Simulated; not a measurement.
# LaRuSi3 (LaSi3Ru-type): bands and what follows from them

Aim: the bands of LaRuSi3 (LaSi3Ru-type) near the Fermi level, with what follows from them: the Fermi surface and transport coefficients.

Method: DFT r²SCAN, scalar-relativistic, plane waves, PAW.

2 further runs of the same task are left out: 2 set aside as unsound or not needed.

### Step 1. The starting structure

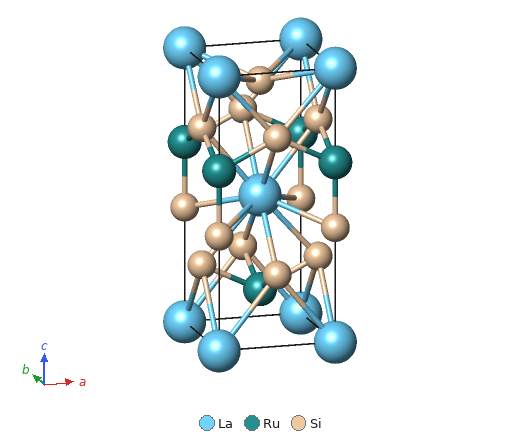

Start, viewed slightly off an axis; lanthanum blue, ruthenium teal, silicon light orange. Atoms on the faces are drawn again on the opposite ones. The cell drawn here is the conventional one.

Coordinates:

```cif
data_structure
_symmetry_space_group_name_H-M 'I4mm'
_symmetry_Int_Tables_number 107
_cell_length_a 4.2655
_cell_length_b 4.2655
_cell_length_c 9.9645
_cell_angle_alpha 90.000
_cell_angle_beta 90.000
_cell_angle_gamma 90.000
_cell_volume 181.29
loop_
_atom_site_label
_atom_site_type_symbol
_atom_site_symmetry_multiplicity
_atom_site_Wyckoff_symbol
_atom_site_fract_x
_atom_site_fract_y
_atom_site_fract_z
_atom_site_occupancy
La1 La 2 a 0.50000 0.50000 0.49929 1
Ru1 Ru 2 a 0.50000 0.50000 0.15565 1
Si1 Si 2 a 0.00000 0.00000 0.41773 1
Si2 Si 4 b 0.50000 0.00000 0.26066 1
```

The cell is the database one, not relaxed. At r²SCAN, an earlier run found -0.12 GPa for this cell of 18.129 Å³/atom (10×10×10 mesh), no gap.

### Step 2. Bands on a fine mesh, Fermi surface

The input, input.yaml:

```yaml
crystal:
  lattice:
    - [-2.1327289062, 2.1327289062, 4.9822331851]
    - [2.1327289062, -2.1327289062, 4.9822331851]
    - [2.1327289062, 2.1327289062, -4.9822331851]
  atoms:
    - { symbol: La, position: [0.99929371, 0.99929371, 0.0] }
    - { symbol: Ru, position: [0.65565031, 0.65565031, 0.0] }
    - { symbol: Si, position: [0.41772753, 0.41772753, 0.0] }
    - { symbol: Si, position: [0.26066472, 0.76066472, 0.5] }
    - { symbol: Si, position: [0.76066472, 0.26066472, 0.5] }
basis:
  ecutwfc: 500
  ecutrho_ratio: 4
kpoints:
  mp_grid: { grid: [10, 10, 10] }
hamiltonian:
  xc: r2scan
scf:
  occupations: { method: gaussian, width: 0.05 }
output:
  forces: true
  stress: true
  eigenvalues: true
  eigenstates:
    nscf_kmesh: { grid: [14, 14, 14] }
    de_dk: true
    e_range: [-2.5, 2.5]
  write_density: true
  write_potential: true
  elf: true
  volumetric_format: npy
```

Command:

```console
$ dft run input.yaml --threads 8 --pin off --max-ram 15360MiB --backend cpu --events-out ev --progress --plain --runs-dir out
```

What it wrote:

```text
Warning: RAYON_NUM_THREADS=8 ignored (pool sized by the plan → 8); use --threads N
Engine: dft, x86_64-unknown-linux-gnu
Pseudopotentials: kind: paw
Pseudopotential: La, paw, valence charge 11, recommended cutoff 500 eV (meta_gga), La.paw
Pseudopotential: Ru, paw, valence charge 16, recommended cutoff 500 eV (meta_gga), Ru.paw
Pseudopotential: Si, paw, valence charge 4, recommended cutoff 500 eV (meta_gga), Si.paw
Functional definition: r2SCAN
  parameter k0 = 0.174
  parameter k1 = 0.065
  parameter a1 = 4.9479
  exchange = r2scan_x(k0 = k0, k1 = k1, a1 = a1)
  correlation = r2scan_c
Crystal: 5 atoms, lattice volume = 90.647 Å³
Basis set: ecut = 500 eV, 2307 PW (Γ), exchange–correlation on 180×180×180 points (64 copies of the dense FFT grid, shifted against one another)
Bands: 25, of which v1, the nominal top of the filled ones, is band 20 counted from 1 (19 counted from 0)
Symmetry: 8 space group operations
Space group: I4mm (ITA 107), of the structure as read, at distance tolerance 4.5e-5 Å
k-points: 102 of 1000 (time reversal used)
Non-local potential: La, projectors of the file, l = 0: 3, l = 1: 2, l = 2: 2, l = 3: 3
Non-local potential: Ru, projectors of the file, l = 0: 3, l = 1: 2, l = 2: 2, l = 3: 1
Non-local potential: Si, projectors of the file, l = 0: 2, l = 1: 2, l = 2: 2
PAW form: soft (Blöchl's): semilocal exchange-correlation on the pseudo side does not see the compensation charge
PAW frozen core: La, regenerated for the run's functional (the file was generated under x = pbe(κ = 0.804, μ = 0.2195149727645171), c = pbe(β = 0.06672455060314922))
PAW frozen core: Ru, regenerated for the run's functional (the file was generated under x = pbe(κ = 0.804, μ = 0.2195149727645171), c = pbe(β = 0.06672455060314922))
PAW frozen core: Si, regenerated for the run's functional (the file was generated under x = pbe(κ = 0.804, μ = 0.2195149727645171), c = pbe(β = 0.06672455060314922))
PAW one-centre angular grid: La, 974 points (default); XC on 160 Gauss nodes
PAW one-centre angular grid: Ru, 590 points (default); XC on 160 Gauss nodes
PAW one-centre angular grid: Si, 302 points (default); XC on 160 Gauss nodes
Initial density: superposition of atomic densities (neutral atoms: chi_scale 0, normalization atom), corrected by the library's trained network
Initial wavefunctions: pseudopotential atomic-orbital guess
Functional: x = r2scan, c = r2scan; τ floored in thin density (d = 2e-4 eV/Å³)
SCF iter   1: F=—  HF=-14076.153840 eV  |F-HF|=—  |Δ(HF+E_count)|=         —  Δρ=9.23e-3  dr2=1.48e-1  dr2_τ=3.26e-2  ethr=1.77e-3  ⟨swp⟩=6.0  Hψ=12154  notcnv=0
preconditioner: auto → Kerker (q_TF=auto, 2.371 Å⁻¹)  [metal: Δε(μ)=0.049 eV  Ē_g=9.022 eV  σ=0.050 eV  W_gap=0.48  n_scr=14 (ndim 8)  ℏωp=21.0 eV  f_vac=0.000  D(μ)=1.27/eV (n_scr^D=2)]
SCF iter   2: F=—  HF=-14076.235439 eV  |F-HF|=—  |Δ(HF+E_count)|=   8.16e-2  Δρ=5.64e-3  dr2=2.57e-2  dr2_τ=5.46e-3  ethr=3.80e-4  ⟨swp⟩=3.5  Hψ=5583  notcnv=0  defer=123
SCF iter   3: F=—  HF=-14076.234626 eV  |F-HF|=—  |Δ(HF+E_count)|=   8.13e-4  Δρ=2.67e-3  dr2=1.08e-2  dr2_τ=3.98e-4  ethr=6.60e-5  ⟨swp⟩=3.0  Hψ=4274  notcnv=0  defer=123
SCF iter   4: F=—  HF=-14076.234039 eV  |F-HF|=—  |Δ(HF+E_count)|=   5.87e-4  Δρ=6.36e-4  dr2=3.07e-4  dr2_τ=2.16e-5  ethr=2.78e-5  ⟨swp⟩=3.4  Hψ=4612  notcnv=0  defer=124
SCF iter   5: F=—  HF=-14076.234142 eV  |F-HF|=—  |Δ(HF+E_count)|=   1.03e-4  Δρ=2.15e-4  dr2=8.54e-5  dr2_τ=2.37e-6  ethr=7.87e-7  ⟨swp⟩=2.0  Hψ=4508  notcnv=0  defer=123
SCF iter   6: F=—  HF=-14076.234152 eV  |F-HF|=—  |Δ(HF+E_count)|=   9.33e-6  Δρ=6.59e-5  dr2=6.46e-6  dr2_τ=5.85e-8  ethr=2.19e-7  ⟨swp⟩=2.6  Hψ=4073  notcnv=0  defer=123
SCF iter   7: F=—  HF=-14076.234151 eV  |F-HF|=—  |Δ(HF+E_count)|=   8.93e-7  Δρ=1.08e-5  dr2=1.54e-7  dr2_τ=4.09e-9  ethr=1.66e-8  ⟨swp⟩=2.0  Hψ=4081  notcnv=0  defer=123
SCF iter   8: F=—  HF=-14076.234096 eV  |F-HF|=—  |Δ(HF+E_count)|=   5.48e-5  Δρ=2.30e-6  dr2=7.41e-9  dr2_τ=4.08e-10  ethr=3.94e-10  ⟨swp⟩=2.0  Hψ=4060  notcnv=0  defer=123
SCF iter   9: F=—  HF=-14076.234096 eV  |F-HF|=—  |Δ(HF+E_count)|=   1.14e-9  Δρ=9.17e-7  dr2=1.35e-9  dr2_τ=4.98e-11  ethr=1.90e-11  ⟨swp⟩=2.2  Hψ=4088  notcnv=0  defer=123
SCF iter  10: F=—  HF=-14076.234096 eV  |F-HF|=—  |Δ(HF+E_count)|=  5.82e-11  Δρ=2.29e-7  dr2=8.28e-11  dr2_τ=5.69e-12  ethr=3.46e-12  ⟨swp⟩=2.1  Hψ=3879  notcnv=0  defer=123
SCF iter  11: F=-14076.234096 eV  HF=-14076.234096 eV  |F-HF|=7.28e-12  |Δ(HF+E_count)|=  3.64e-12  Δρ=6.99e-8  dr2=7.83e-12  dr2_τ=1.34e-13  ethr=1.00e-12  ⟨swp⟩=12.5  Hψ=13454  notcnv=0
SCF 1 converged in 11 iterations: F = -14076.234096 eV  dr2 = 7.83e-12
NSCF: frozen V_eff on 244 k-points
SCF converged after 11 iterations
Free energy (F): -14076.234096 eV
Harris-Foulkes:  -14076.234096 eV  (|F-HF|=7.28e-12)
Internal energy: -14076.232504 eV  (E = F + TS)
E sigma→0 (E₀):  -14076.233300 eV
Entropy (-TS):   -0.001592 eV (-0.318 meV/atom)
Fermi energy:    12.677867 eV
--- Per-component energies (eV) ---
  E_band       = -175.361022
  E_kinetic    = 834.660478
  E_local      = -2606.341637  (includes V_loc(G=0)·N_el)
  E_nonlocal   = 510.720560
  E_hartree    = 967.102874
  E_xc         = -474.816345
  E_vxc        = -583.064843  (∫ρ·V_xc dr)
  E_paw        = -10475.055780  (= ΣΔE_a)
  E_vpaw       = -299.150355  (= ΣTr[D̂ρ^β])
  E_aug_tail   = 0.000124  (compensation charges beyond the density's cutoff)
  E_vtau       = 33.608774  (kinetic-family band-sum trace: ∫τ·v_τ [+ j·A + Jᵃ·Aᵃ] dr)
  E_ewald      = -2832.031036
  E_core_change = -0.471742  (= ΣΔE_core)
  E_smearing   = -0.001592  (= −TS)
  E_closure    = -0.000000  (closes the sum)
  Σ components = -14076.234096   (vs F -14076.234096, Δ=0.00e0)
--- Forces (eV/Å), atoms counted from 1 ---
  atom   1  La    -0.00000000    -0.00000000    -0.02156178
  atom   2  Ru     0.00000000    -0.00000000    -0.02103750
  atom   3  Si    -0.00000000    -0.00000000     0.04134676
  atom   4  Si    -0.00000000     0.00000000     0.00062601
  atom   5  Si     0.00000000    -0.00000000     0.00062601
  max |Σ_I F_I| component: 5.13e-7 eV/Å
--- Stress (GPa, compression-positive) ---
       -0.254721       0.000000      -0.000000
        0.000000      -0.254721      -0.000000
       -0.000000       0.000000       0.143223
  P = ⅓ Tr σ = -0.1221 GPa (-1.221 kbar)
--- Band table (eV; the first three rows and the last of 102) ---
  k-point 0: bands = ["-61.5144", "-30.8134", "-30.8134", "-30.8057", "-20.5519", "-4.0905", "-3.8413", "-3.8413", "0.8838", "6.1413", "6.5087", "7.9776", "7.9776", "9.2285", "9.7625", "10.5731", "10.8763", "11.8426", "11.8426", "13.2223", "13.2223", "14.5490", "15.2696", "15.4190", "15.5513"]
  k-point 1: bands = ["-61.5144", "-30.8139", "-30.8139", "-30.8056", "-20.5482", "-4.0822", "-3.8904", "-3.8704", "1.0877", "6.0689", "6.1501", "7.7465", "8.2214", "9.4952", "10.2047", "10.4288", "10.7426", "11.9096", "12.0209", "12.3370", "13.0799", "14.6847", "15.3422", "15.5278", "15.5299"]
  k-point 2: bands = ["-61.5143", "-30.8151", "-30.8150", "-30.8053", "-20.5386", "-4.0708", "-3.9860", "-3.9454", "1.6313", "5.3523", "6.0285", "7.6498", "8.6305", "9.4446", "10.0052", "10.5670", "10.9253", "11.2600", "11.9818", "12.3754", "13.1955", "14.9674", "15.4278", "15.5061", "15.5555"]
  k-point 101: bands = ["-61.5144", "-30.8134", "-30.8134", "-30.8060", "-20.5491", "-4.2652", "-3.8467", "-3.8467", "1.7982", "4.8273", "6.1827", "8.4557", "8.4557", "8.6544", "10.6715", "10.7857", "10.7857", "10.9656", "13.0248", "13.8806", "13.8806", "14.6929", "14.7760", "15.1975", "15.6339"]
--- Fermi surface from the table of eigenstates, both spin states counted (twice the sheets' area in a run without spin) ---
  How far the three rows differ hints at the mesh's error and does not bound it.
  reading                E - E_F (eV)   area (Å⁻²)  resistivity times mean free path along x, y, z (Ω·m²), under one mean free path over the surface
  by tetrahedra               -0.0032       17.964  2.0644e-15  2.0644e-15  1.2595e-15
  by the states' slopes  not read: the table lacks a row of a band that the level cuts (widen output.eigenstates.e_range, raise output.eigenstates.top_band)
  on every second point       -0.0031       17.090  2.1698e-15  2.1698e-15  1.3239e-15
```

Run time: 18 s. Hardware: 8 threads of Intel Xeon Platinum 8488C (Sapphire Rapids), shared host; peak memory 1.1 GiB.

In short: volume 18.129 Å³/atom, pressure -0.12 GPa, no gap.

Bands that cross the Fermi level on the 14×14×14 mesh (edges cut at 2.5 eV from it):

| spin | band | lowest (eV) | highest (eV) |
| --- | --- | --- | --- |
| both | 19 | -1.73 | 0.75 |
| both | 20 | -1.22 | 1.28 |
| both | 21 | -0.29 | 2.48 |

The maps below are laid out on this run's own conventional cell (a, b, c = 4.265, 4.265, 9.964 Å).

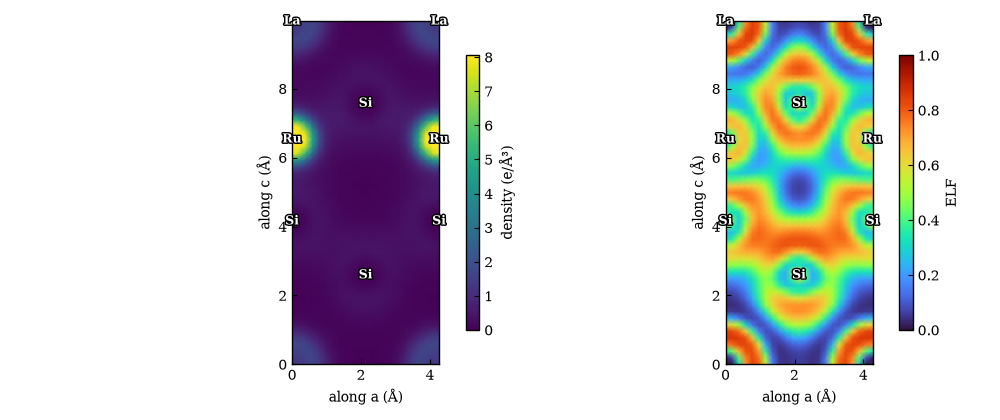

Density (left) and ELF (right) in a lattice plane of the grid's cell (edges 4.27 and 9.96 Å, at 0.000 of the third edge), which holds La and Ru and Si. Only atoms in the plane are labelled; the density scale stops at 8.05 e/Å³. Both are smooth fields of the valence electrons: close to the nuclei they are not physical.

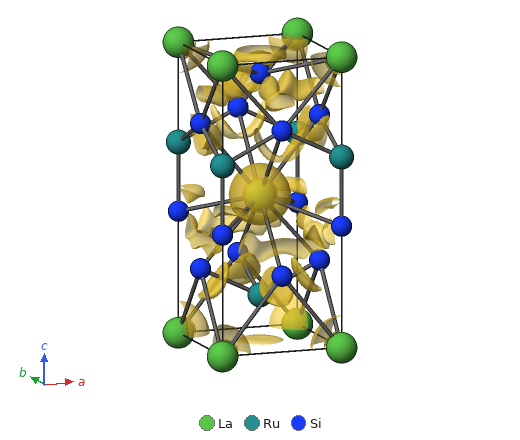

Surface of ELF = 0.73, drawn in one cell.

The highest ELF values outside the cores: 0.81 beside Si, off the lines to its neighbours, 1.0 Å from Si; 0.79 on the Si–Si line, 1.0 Å from Si; 0.78 on the Si–Ru line, 0.9 Å from Si.

### Step 3. States of the whole zone by energy, transport at constant relaxation time

Changes to input.yaml since step 2:

```diff
@@ -24,9 +24,2 @@
   eigenvalues: true
-  eigenstates:
-    nscf_kmesh: { grid: [14, 14, 14] }
-    de_dk: true
-    e_range: [-2.5, 2.5]
-  write_density: true
-  write_potential: true
-  elf: true
-  volumetric_format: npy
+  states_by_energy: { minimum_broadening: 0.05 }
```

Command:

```console
$ dft run input.yaml --threads 8 --pin off --max-ram 15360MiB --backend cpu --events-out ev --progress --plain --runs-dir out
```

What it wrote:

```text
Warning: RAYON_NUM_THREADS=8 ignored (pool sized by the plan → 8); use --threads N
[... 11 set-up lines as earlier in the session ...]
Crystal: 5 atoms, lattice volume = 90.647 Å³
Basis set: ecut = 500 eV, 2307 PW (Γ), exchange–correlation on 180×180×180 points (64 copies of the dense FFT grid, shifted against one another)
Bands: 25, of which v1, the nominal top of the filled ones, is band 20 counted from 1 (19 counted from 0)
[... 2 set-up lines as earlier in the session ...]
k-points: 102 of 1000 (time reversal used)
[... 13 set-up lines as earlier in the session ...]
SCF iter   1: F=—  HF=-14076.153840 eV  |F-HF|=—  |Δ(HF+E_count)|=         —  Δρ=9.23e-3  dr2=1.48e-1  dr2_τ=3.26e-2  ethr=1.77e-3  ⟨swp⟩=6.0  Hψ=12154  notcnv=0
preconditioner: auto → Kerker (q_TF=auto, 2.371 Å⁻¹)  [metal: Δε(μ)=0.049 eV  Ē_g=9.022 eV  σ=0.050 eV  W_gap=0.48  n_scr=14 (ndim 8)  ℏωp=21.0 eV  f_vac=0.000  D(μ)=1.27/eV (n_scr^D=2)]
SCF iter   2: F=—  HF=-14076.235439 eV  |F-HF|=—  |Δ(HF+E_count)|=   8.16e-2  Δρ=5.64e-3  dr2=2.57e-2  dr2_τ=5.46e-3  ethr=3.80e-4  ⟨swp⟩=3.5  Hψ=5583  notcnv=0  defer=123
SCF iter   3: F=—  HF=-14076.234626 eV  |F-HF|=—  |Δ(HF+E_count)|=   8.13e-4  Δρ=2.67e-3  dr2=1.08e-2  dr2_τ=3.98e-4  ethr=6.60e-5  ⟨swp⟩=3.0  Hψ=4274  notcnv=0  defer=123
SCF iter   4: F=—  HF=-14076.234039 eV  |F-HF|=—  |Δ(HF+E_count)|=   5.87e-4  Δρ=6.36e-4  dr2=3.07e-4  dr2_τ=2.16e-5  ethr=2.78e-5  ⟨swp⟩=3.4  Hψ=4612  notcnv=0  defer=124
SCF iter   5: F=—  HF=-14076.234142 eV  |F-HF|=—  |Δ(HF+E_count)|=   1.03e-4  Δρ=2.15e-4  dr2=8.54e-5  dr2_τ=2.37e-6  ethr=7.87e-7  ⟨swp⟩=2.0  Hψ=4508  notcnv=0  defer=123
SCF iter   6: F=—  HF=-14076.234094 eV  |F-HF|=—  |Δ(HF+E_count)|=   4.82e-5  Δρ=6.59e-5  dr2=6.46e-6  dr2_τ=5.94e-8  ethr=2.19e-7  ⟨swp⟩=2.7  Hψ=4259  notcnv=0  defer=123
SCF iter   7: F=—  HF=-14076.234096 eV  |F-HF|=—  |Δ(HF+E_count)|=   1.77e-6  Δρ=1.05e-5  dr2=1.48e-7  dr2_τ=3.46e-9  ethr=1.66e-8  ⟨swp⟩=2.0  Hψ=4026  notcnv=0  defer=123
SCF iter   8: F=-14076.234096 eV  HF=-14076.234096 eV  |F-HF|=9.46e-10  |Δ(HF+E_count)|=   2.72e-8  Δρ=2.07e-6  dr2=5.90e-9  dr2_τ=3.06e-10  ethr=2.56e-10  ⟨swp⟩=11.1  Hψ=12472  notcnv=0
SCF 1 converged in 8 iterations: F = -14076.234096 eV  dr2 = 5.90e-9
NSCF: frozen V_eff on 8 k-points
SCF converged after 8 iterations
Free energy (F): -14076.234096 eV
Harris-Foulkes:  -14076.234096 eV  (|F-HF|=9.46e-10)
Internal energy: -14076.232504 eV  (E = F + TS)
E sigma→0 (E₀):  -14076.233300 eV
Entropy (-TS):   -0.001592 eV (-0.318 meV/atom)
Fermi energy:    12.677868 eV
--- Per-component energies (eV) ---
  E_band       = -175.361187
  E_kinetic    = 834.660386
  E_local      = -2606.340247  (includes V_loc(G=0)·N_el)
  E_nonlocal   = 510.720276
  E_hartree    = 967.101793
  E_xc         = -474.816349
  E_vxc        = -583.064842  (∫ρ·V_xc dr)
  E_paw        = -10475.055709  (= ΣΔE_a)
  E_vpaw       = -299.150245  (= ΣTr[D̂ρ^β])
  E_aug_tail   = 0.000124  (compensation charges beyond the density's cutoff)
  E_vtau       = 33.608769  (kinetic-family band-sum trace: ∫τ·v_τ [+ j·A + Jᵃ·Aᵃ] dr)
  E_ewald      = -2832.031036
  E_core_change = -0.471742  (= ΣΔE_core)
  E_smearing   = -0.001592  (= −TS)
  E_closure    = 0.000000  (closes the sum)
  Σ components = -14076.234096   (vs F -14076.234096, Δ=0.00e0)
--- Forces (eV/Å), atoms counted from 1 ---
  atom   1  La    -0.00000000    -0.00000000    -0.02160148
  atom   2  Ru     0.00000000     0.00000000    -0.02102986
  atom   3  Si    -0.00000000    -0.00000000     0.04136741
  atom   4  Si    -0.00000000     0.00000000     0.00062546
  atom   5  Si     0.00000000     0.00000000     0.00062546
  max |Σ_I F_I| component: 1.30e-5 eV/Å
--- Stress (GPa, compression-positive) ---
       -0.254736       0.000000      -0.000000
        0.000000      -0.254736       0.000000
       -0.000000       0.000000       0.143219
  P = ⅓ Tr σ = -0.1221 GPa (-1.221 kbar)
--- Band table (eV; the first three rows and the last of 102) ---
  k-point 0: bands = ["-61.5144", "-30.8134", "-30.8134", "-30.8057", "-20.5519", "-4.0905", "-3.8414", "-3.8414", "0.8838", "6.1413", "6.5087", "7.9776", "7.9776", "9.2285", "9.7625", "10.5731", "10.8763", "11.8426", "11.8426", "13.2223", "13.2223", "14.5490", "15.2696", "15.4190", "15.5512"]
  k-point 1: bands = ["-61.5144", "-30.8139", "-30.8139", "-30.8056", "-20.5482", "-4.0823", "-3.8904", "-3.8704", "1.0877", "6.0689", "6.1501", "7.7465", "8.2214", "9.4952", "10.2046", "10.4288", "10.7427", "11.9096", "12.0209", "12.3370", "13.0799", "14.6847", "15.3422", "15.5277", "15.5299"]
  k-point 2: bands = ["-61.5143", "-30.8151", "-30.8150", "-30.8053", "-20.5387", "-4.0709", "-3.9860", "-3.9454", "1.6313", "5.3523", "6.0285", "7.6498", "8.6305", "9.4446", "10.0052", "10.5670", "10.9253", "11.2600", "11.9818", "12.3754", "13.1955", "14.9674", "15.4277", "15.5061", "15.5555"]
  k-point 101: bands = ["-61.5144", "-30.8134", "-30.8134", "-30.8060", "-20.5491", "-4.2653", "-3.8468", "-3.8468", "1.7982", "4.8273", "6.1827", "8.4557", "8.4557", "8.6544", "10.6715", "10.7857", "10.7857", "10.9656", "13.0248", "13.8806", "13.8806", "14.6929", "14.7760", "15.1974", "15.6339"]
```

Run time: 7.7 min. Hardware: 8 threads of Intel Xeon Platinum 8488C (Sapphire Rapids), shared host; peak memory 2.1 GiB.

Result: volume 18.129 Å³/atom, pressure -0.12 GPa, metallic.

A script then sums the file of states by energy over Fermi windows, for rigid-band transport at a constant relaxation time τ. Negative carriers are holes, and the chemical potential counts from the run's Fermi level:

| T (K) | electrons added (10¹⁹ cm⁻³) | chemical potential (eV) | σ/τ xx (10²⁰/Ω m s) | Seebeck xx (μV/K) | Seebeck zz (μV/K) | Lorenz xx (10⁻⁸ V²/K²) |
| --- | --- | --- | --- | --- | --- | --- |
| 600 | 0 | 0.003 | 3.05 | -2 | 6 | 2.42 |
| 600 | 1 | 0.003 | 3.05 | -2 | 6 | 2.42 |
| 600 | -1 | 0.002 | 3.05 | -2 | 6 | 2.42 |
| 600 | 10 | 0.008 | 3.05 | -2 | 6 | 2.42 |
| 600 | -10 | -0.002 | 3.05 | -2 | 5 | 2.42 |
| 600 | 100 | 0.054 | 3.06 | -1 | 7 | 2.42 |
| 600 | -100 | -0.047 | 3.03 | -2 | 4 | 2.43 |
| 900 | 0 | 0.007 | 3.04 | -2 | 6 | 2.41 |
| 900 | 1 | 0.007 | 3.04 | -2 | 6 | 2.41 |
| 900 | -1 | 0.006 | 3.04 | -2 | 6 | 2.41 |
| 900 | 10 | 0.012 | 3.04 | -2 | 6 | 2.41 |
| 900 | -10 | 0.002 | 3.04 | -2 | 5 | 2.41 |
| 900 | 100 | 0.059 | 3.06 | -2 | 8 | 2.40 |
| 900 | -100 | -0.044 | 3.02 | -3 | 3 | 2.42 |

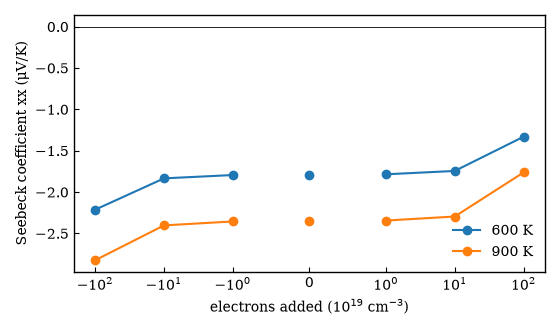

Seebeck coefficient against doping.

### Step 4. What came out

| quantity | value |
| --- | --- |
| Fermi-surface area, spins summed | 17.96 Å⁻² |
| resistivity × mean free path, xx and zz | 2.06, 1.26 × 10⁻¹⁵ Ω m² |
| largest S²σ/τ along x | at 900 K with 100 × 10¹⁹ cm⁻³ holes, S = -3 μV/K |

**Reading.** On the fine mesh the Fermi surface has sheets from 3 bands. Among the cases computed, S²σ/τ along x is largest at 900 K for hole doping of 100 × 10¹⁹ cm⁻³. That is the edge of the range tried, not a located peak.
